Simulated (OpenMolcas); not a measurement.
Multiconfigurational calculation, with input and output: Cu³⁺

System: Cu³⁺, among 6 point charges of −1.3 e at 2.02 Å, trigonal antiprism (D3d), axial distortion 1.07, whose field is part of the energies.
Method: state-averaged CASSCF, active space 8 electrons in the shell 3d, basis ANO-RCC-VDZP, DKH2 scalar Hamiltonian, spin-orbit coupling by RASSI with atomic mean-field integrals (OpenMolcas).

## Summary

```tsv
quantity	value
outcome	converged
energy of the lowest spin-free term	−1657.05275 hartree
energy of the lowest spin-orbit level	−1657.05646 hartree
largest spread among components of a term	0.0 cm⁻¹
hardware	1 CPU thread, shared host
wall time	7 s
```

## Remarks

Without dynamic correlation the splittings between terms come out too large, often by 20 to 50 %. Limits: point charges lack covalency, field too small at true ligand charges.

## Input
```
&GATEWAY
Coord
1

Cu 0.0 0.0 0.0
Basis=ANO-RCC-VDZP
Group=XYZ
NoMove
AngMom=0.0 0.0 0.0
AMFI
XField
3 Angstrom 0
0.000000 1.723568 1.053429 -1.300000
1.492654 -0.861784 1.053429 -1.300000
1.492654 0.861784 -1.053429 -1.300000
&SEWARD
&RASSCF
FileOrb=start.orb
Symmetry=1
Spin=3
nActEl=8 0 0
Inactive=3 6
Ras2=5 0
CIRoot=10 10 1
SDav=10
CIMx=300
Iter=120 100
PrWF=0.3
OrbListing=Nothing
MaxOrb=0
>>> COPY $Project.JobIph JOB001
&RASSCF
FileOrb=start.orb
Symmetry=1
Spin=1
nActEl=8 0 0
Inactive=3 6
Ras2=5 0
CIRoot=15 15 1
SDav=15
CIMx=300
Iter=120 100
PrWF=0.3
OrbListing=Nothing
MaxOrb=0
>>> COPY $Project.JobIph JOB002
&RASSI
NrOfJobIphs=2 10 15
1 2 3 4 5 6 7 8 9 10
1 2 3 4 5 6 7 8 9 10 11 12 13 14 15
IphNames
JOB001
JOB002
EJob
SpinOrbit
DIPRint=1.0
SOCoupling=1000.0
Subsets=2
Property=9
'ANGMOM' 1 'ANGMOM' 2 'ANGMOM' 3 'MLTPL  1' 1 'MLTPL  1' 2 'MLTPL  1' 3
'AMFI' 1 'AMFI' 2 'AMFI' 3
SOProperty=3
'ANGMOM' 1 'ANGMOM' 2 'ANGMOM' 3
```

The file start.orb holds starting orbitals from an earlier step. A driver script formed the levels outside the program, from RASSI's spin-orbit matrix and the active-space energies, averaged over the components of each term or state.

Command:
```bash
OMP_NUM_THREADS=1 MOLCAS_MEM=1689 MOLCAS_PROJECT=a pymolcas a.inp > a.log  # once for each step of the input, in one work folder
```

## The program's output (extracts)
```
--- SEWARD ---
Basis set label: CU.ANO-RCC...5S4P2D1F.

      Electronic valence basis set:
      ------------------
      Associated Effective Charge  29.000000 au
      Associated Actual Charge     29.000000 au
      Nuclear Model: Point charge

      Shell  nPrim  nBasis  Cartesian Spherical Contaminant
         s      21       5        X
         p      15       4        X
         d      10       2                 X
         f       6       1                 X
                  Relativistic Douglas-Kroll-Hess integrals:
                    - DKH order of Hamiltonian: 2
                    - DKH order of Properties : 0
                  Atomic mean-field integrals
--- RASSCF ---
Wave function specifications:
      -----------------------------

      Number of closed shell electrons          18
      Number of electrons in active shells       8
      Max number of holes in RAS1 space          0
      Max nr of electrons in RAS3 space          0
      Number of inactive orbitals                9
      Number of active orbitals                  5
      Number of secondary orbitals              20
      Spin quantum number                      1.0
      State symmetry                             1
Orbital specifications:
      -----------------------

      Symmetry species                           1   2
                                                ag  au
      Frozen orbitals                            0   0
      Inactive orbitals                          3   6
      Active orbitals                            5   0
      RAS1 orbitals                              0   0
      RAS2 orbitals                              5   0
      RAS3 orbitals                              0   0
      Secondary orbitals                         7  13
      Deleted orbitals                           0   0
      Number of basis functions                 15  19
      Number of CSFs                            10
      Number of root(s) required                10
      Iter CI   SX   CI       RASSCF       Energy    max ROT     max BLB   max BLB  Level Ln srch  Step   QN
          iter iter root      energy       change     param      element    value   shift minimum  type update
 Nr of preliminary CI iterations:   1
      Total energies have been shifted. Add                -1000.00 au
        1   1    6    0  -656.59903541    0.00E+00   1.47E-01*   8  15 1  7.44E-01*  0.00   0.00    SX    NO
        2   1    6    0  -656.90453004   -3.05E-01* -8.15E-02    6  12 2  4.86E-01*  0.00   0.00    SX    NO
        3   1    5    0  -656.95021329   -4.57E-02* -6.56E-02    4  10 2 -2.87E-01*  0.00   0.00    SX    NO
        4   1    6    0  -656.97716529   -2.70E-02* -5.15E-02    6  12 2  2.33E-01*  0.00   0.00    SX    NO
        5   1    5    0  -656.98845096   -1.13E-02* -2.09E-02    4  10 2 -1.85E-01*  0.00   0.55    LS   YES
        6   1    5    0  -657.01266302   -2.42E-02*  2.59E-03    5  12 1  1.70E-02*  0.00   1.11    QN   YES
        7   1    4    0  -657.01289599   -2.33E-04* -7.21E-05    6  12 2  1.16E-03*  0.00   0.97    QN   YES
        8   1    3    0  -657.01289644   -4.50E-07* -7.26E-06    6  12 2  9.71E-05   0.00   1.05    QN   YES
        9   1    3    0  -657.01289645   -3.93E-09  -1.22E-06    5  12 1  5.48E-06   0.00   1.09    QN   YES
      Convergence after  9 iterations
       10   1    3    0  -657.01289645   -4.16E-11  -1.22E-06    4  10 2 -4.50E-07   0.00   1.09    QN   YES
      Natural orbitals and occupation numbers for root  1
      sym 1:   1.988770   1.011230   2.000000   1.011230   1.988770
      Natural orbitals and occupation numbers for root  2
      sym 1:   1.500000   1.500000   2.000000   1.500000   1.500000
      Natural orbitals and occupation numbers for root  3
      sym 1:   2.000000   1.765891   1.234109   1.765891   1.234109
::    RASSCF root number  1 Total energy:  -1657.05275443
::    RASSCF root number  2 Total energy:  -1657.04640237
::    RASSCF root number  3 Total energy:  -1657.04381238
::    RASSCF root number  4 Total energy:  -1657.04381237
::    RASSCF root number  5 Total energy:  -1657.03854146
::    RASSCF root number  6 Total energy:  -1657.03854146
::    RASSCF root number  7 Total energy:  -1657.03780854
::    RASSCF root number  8 Total energy:  -1656.94809552
::    RASSCF root number  9 Total energy:  -1656.93959797
::    RASSCF root number 10 Total energy:  -1656.93959797
--- RASSCF ---
Wave function specifications:
      -----------------------------

      Number of closed shell electrons          18
      Number of electrons in active shells       8
      Max number of holes in RAS1 space          0
      Max nr of electrons in RAS3 space          0
      Number of inactive orbitals                9
      Number of active orbitals                  5
      Number of secondary orbitals              20
      Spin quantum number                      0.0
      State symmetry                             1
Orbital specifications:
      -----------------------

      Symmetry species                           1   2
                                                ag  au
      Frozen orbitals                            0   0
      Inactive orbitals                          3   6
      Active orbitals                            5   0
      RAS1 orbitals                              0   0
      RAS2 orbitals                              5   0
      RAS3 orbitals                              0   0
      Secondary orbitals                         7  13
      Deleted orbitals                           0   0
      Number of basis functions                 15  19
      Number of CSFs                            15
      Number of root(s) required                15
      Iter CI   SX   CI       RASSCF       Energy    max ROT     max BLB   max BLB  Level Ln srch  Step   QN
          iter iter root      energy       change     param      element    value   shift minimum  type update
 Nr of preliminary CI iterations:   1
      Total energies have been shifted. Add                -1000.00 au
        1   1    4    0  -656.91617844    0.00E+00   2.93E-03    8  15 1 -1.14E-02*  0.00   0.00    SX    NO
        2   1    5    0  -656.91625639   -7.80E-05* -1.82E-03    6  10 2 -1.10E-02*  0.00   0.00    SX    NO
        3   1    5    0  -656.91627575   -1.94E-05* -1.64E-03    6  10 2  7.74E-03*  0.00   0.00    SX    NO
        4   1    5    0  -656.91628863   -1.29E-05* -1.37E-03    5  11 2 -6.77E-03*  0.00   0.00    SX    NO
        5   1    5    0  -656.91629792   -9.29E-06* -6.26E-04    6  10 2  5.69E-03*  0.00   0.54    LS   YES
        6   1    3    0  -656.91632113   -2.32E-05* -3.18E-06    8  15 1 -1.92E-05   0.00   1.00    QN   YES
        7   1    2    0  -656.91632113   -3.97E-10   1.97E-07    5  11 2 -2.42E-06   0.00   1.05    QN   YES
      Convergence after  7 iterations
        8   1    2    0  -656.91632113   -5.00E-12   1.97E-07    5  11 2 -2.59E-07   0.00   1.05    QN   YES
      Natural orbitals and occupation numbers for root  1
      sym 1:   1.303763   1.303761   1.696211   2.000000   1.696266
      Natural orbitals and occupation numbers for root  2
      sym 1:   1.815904   1.964124   1.300134   1.611035   1.308803
      Natural orbitals and occupation numbers for root  3
      sym 1:   1.819125   1.593451   1.819124   1.384150   1.384150
::    RASSCF root number  1 Total energy:  -1656.96397028
::    RASSCF root number  2 Total energy:  -1656.96397028
::    RASSCF root number  3 Total energy:  -1656.96138058
::    RASSCF root number  4 Total energy:  -1656.95727733
::    RASSCF root number  5 Total energy:  -1656.95727732
::    RASSCF root number  6 Total energy:  -1656.92012914
::    RASSCF root number  7 Total energy:  -1656.92012914
::    RASSCF root number  8 Total energy:  -1656.91727599
::    RASSCF root number  9 Total energy:  -1656.91657497
::    RASSCF root number 10 Total energy:  -1656.91166522
::    RASSCF root number 11 Total energy:  -1656.91166521
::    RASSCF root number 12 Total energy:  -1656.90734646
::    RASSCF root number 13 Total energy:  -1656.90734646
::    RASSCF root number 14 Total energy:  -1656.90570706
::    RASSCF root number 15 Total energy:  -1656.72310152
--- RASSI ---
SPIN-FREE ENERGIES:
  (Shifted by EMIN (a.u.) =      -1657.0527544263)

 SF State       Relative EMIN(au)   Rel lowest level(eV)    D:o, cm**(-1)      L_eff

     1             0.0000000000        0.0000000000              0.0000         3.0
     2             0.0063520549        0.1728482189           1394.1149         3.0
     3             0.0089420471        0.2433254967           1962.5525         3.0
     4             0.0089420516        0.2433256212           1962.5535         3.0
     5             0.0142129660        0.3867545085           3119.3855         3.0
     6             0.0142129667        0.3867545253           3119.3856         3.0
     7             0.0149458901        0.4066983892           3280.2437         3.0
    11             0.0887841489        2.4159397673          19485.8683         2.1
    12             0.0887841508        2.4159398209          19485.8688         2.1
    13             0.0913738469        2.4864090398          20054.2414         2.0
    14             0.0954770985        2.5980642058          20954.8010         2.0
    15             0.0954771037        2.5980643477          20954.8021         2.0
     8             0.1046589071        2.8479139461          22969.9751         1.0
     9             0.1131564522        3.0791439257          24834.9706         1.0
    10             0.1131564543        3.0791439854          24834.9711         1.0
    16             0.1326252870        3.6089179099          29107.8860         4.0
    17             0.1326252870        3.6089179099          29107.8860         4.0
    18             0.1354784356        3.6865560395          29734.0797         4.0
    19             0.1361794587        3.7056318500          29887.9365         4.0
    20             0.1410892105        3.8392330024          30965.5025         4.0
    21             0.1410892147        3.8392331154          30965.5034         4.0
    22             0.1454079651        3.9567523024          31913.3595         4.0
    23             0.1454079711        3.9567524651          31913.3609         4.0
    24             0.1470473669        4.0013626984          32273.1667         4.0
    25             0.3296529015        8.9703124299          72350.4490         0.0
     Dipole printing threshold changed to   1.00000000E+00
Eigenvalues of complex Hamiltonian:
   -----------------------------------
  (Shifted by EMIN (a.u.) =      -1657.0527544263)

 SO State       Relative EMIN(au)   Rel lowest level(eV)    D:o, cm**(-1)     J-value

     1            -0.0037016354        0.0000000000              0.0000         2.4
     2            -0.0037016350        0.0000000097              0.0001         2.4
     3            -0.0029474965        0.0205211638            165.5143         3.3
     4             0.0031576256        0.1866500001           1505.4338         3.2
     5             0.0031576291        0.1866500939           1505.4345         3.2
     6             0.0032208095        0.1883693206           1519.3010         2.7
     7             0.0049768179        0.2361527429           1904.7003         3.4
     8             0.0049768190        0.2361527736           1904.7006         3.4
     9             0.0078644197        0.3147283926           2538.4557         3.3
    10             0.0099271401        0.3708578729           2991.1705         2.1
    11             0.0100415337        0.3739706829           3016.2770         2.0
    12             0.0102001394        0.3782865633           3051.0869         2.4
    13             0.0102001414        0.3782866166           3051.0873         2.4
    14             0.0139362228        0.4799505725           3871.0624         2.6
    15             0.0139362247        0.4799506242           3871.0628         2.6
    16             0.0139425390        0.4801224431           3872.4487         2.7
    17             0.0188438021        0.6134926074           4948.1516         1.9
    18             0.0188438054        0.6134926967           4948.1523         1.9
    19             0.0202195580        0.6509288335           5250.0951         1.9
    20             0.0207280866        0.6647666002           5361.7042         1.7
    21             0.0207280885        0.6647666533           5361.7047         1.7
    22             0.0875396916        2.4828029894          20025.1566         1.7
    23             0.0875396935        2.4828030414          20025.1570         1.7
    24             0.0894424390        2.5345793855          20442.7614         2.0
    25             0.0935679869        2.6468412622          21348.2145         1.1
    26             0.0935679919        2.6468413982          21348.2156         1.1
    27             0.1058347732        2.9806375225          24040.4629         1.5
    28             0.1058347740        2.9806375445          24040.4631         1.5
    29             0.1060744884        2.9871605049          24093.0743         1.8
    30             0.1131829166        3.1805906904          25653.1940         1.0
    31             0.1131829180        3.1805907289          25653.1943         1.0
    32             0.1141234887        3.2061849610          25859.6257         1.1
    33             0.1141234905        3.2061850091          25859.6261         1.1
    34             0.1153173052        3.2386703628          26121.6381         1.0
    35             0.1159021788        3.2545855846          26250.0030         0.7
    36             0.1327888384        3.7140950003          29956.1964         1.6
    37             0.1327888384        3.7140950000          29956.1964         1.6
    38             0.1356244322        3.7912554381          30578.5373         2.9
    39             0.1363207952        3.8102044409          30731.3713         2.9
    40             0.1412324428        3.9438571805          31809.3534         3.5
    41             0.1412324469        3.9438572932          31809.3543         3.5
Weights of the five most important spin-orbit-free states for each spin-orbit state.

 SO State  Total energy (au)           Spin-free states, spin, and weights
 -------------------------------------------------------------------------------------------------------
    1        -0.003702       1 1.0  0.7469    2 1.0  0.1867    3 1.0  0.0565    6 1.0  0.0039    7 1.0  0.0034
    2        -0.003702       1 1.0  0.7469    2 1.0  0.1867    4 1.0  0.0565    5 1.0  0.0039    7 1.0  0.0034
    3        -0.002947       1 1.0  0.7914    3 1.0  0.0988    4 1.0  0.0988    7 1.0  0.0061    5 1.0  0.0020
    4         0.003158       3 1.0  0.4127    2 1.0  0.3341    7 1.0  0.0867    6 1.0  0.0623    4 1.0  0.0465
    5         0.003158       4 1.0  0.4127    2 1.0  0.3341    7 1.0  0.0867    5 1.0  0.0623    3 1.0  0.0465
    6         0.003221       2 1.0  0.5837    6 1.0  0.1056    5 1.0  0.1056    3 1.0  0.1021    4 1.0  0.1021
    7         0.004977       4 1.0  0.3289    3 1.0  0.2916    5 1.0  0.2305    7 1.0  0.0966    2 1.0  0.0436
    8         0.004977       3 1.0  0.3289    4 1.0  0.2916    6 1.0  0.2305    7 1.0  0.0966    2 1.0  0.0436
    9         0.007864       6 1.0  0.3404    5 1.0  0.3404    7 1.0  0.3126    4 1.0  0.0020    3 1.0  0.0020
   10         0.009927       3 1.0  0.3132    4 1.0  0.3132    1 1.0  0.1947    7 1.0  0.1460    6 1.0  0.0157
   11         0.010042       2 1.0  0.3493    3 1.0  0.3014    4 1.0  0.3014    5 1.0  0.0239    6 1.0  0.0239
   12         0.010200       2 1.0  0.3135    4 1.0  0.2706    1 1.0  0.2135    5 1.0  0.1276    6 1.0  0.0714
```

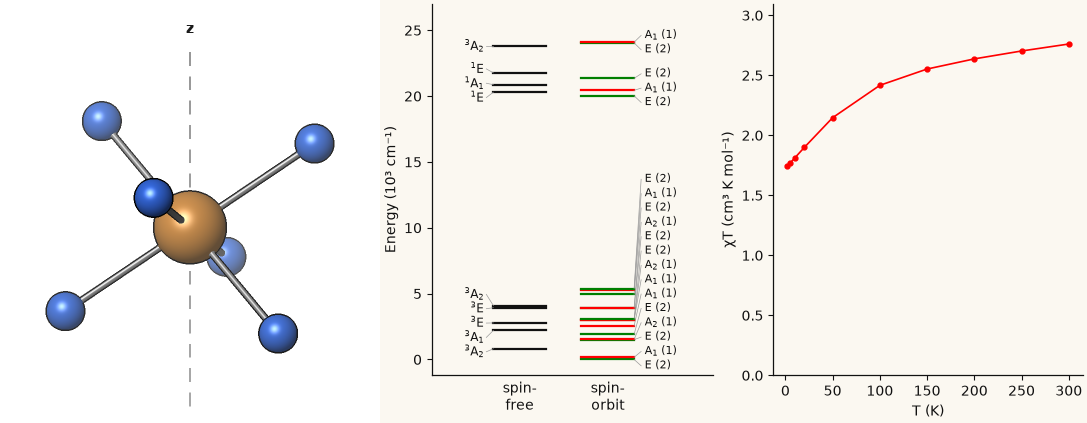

Fig. 1: Cu³⁺ (3d⁸) among 6 point charges of −1.3 e at 2.02 Å, arranged as: trigonal antiprism (D3d), axial distortion 1.07, with its levels and susceptibility. Labels give the representation in O, Td, D4 or D3 as the site allows (double group for half-integer spin) where it could be assigned and, in brackets, the degeneracy; spin-free states, where drawn, share the zero of the spin-orbit levels. Powder susceptibility by Van Vleck's formula. The ground level is E, doubly degenerate, 100 % from states of spin multiplicity 3. Its principal g values are 0.00, 0.00 and 7.43, easy-axis. The next level lies at 166 cm⁻¹ (A₁). The lowest spin-free state is ³A₂, from the free-ion F term; of the same spin there follow at 1,390 cm⁻¹ (³A₁), 1,960 cm⁻¹ (³E) and 3,120 cm⁻¹ (³E) above it. χT is 1.74 cm³ K mol⁻¹ at 2 K and 2.76 at 300 K, an effective moment of 4.70 μB.
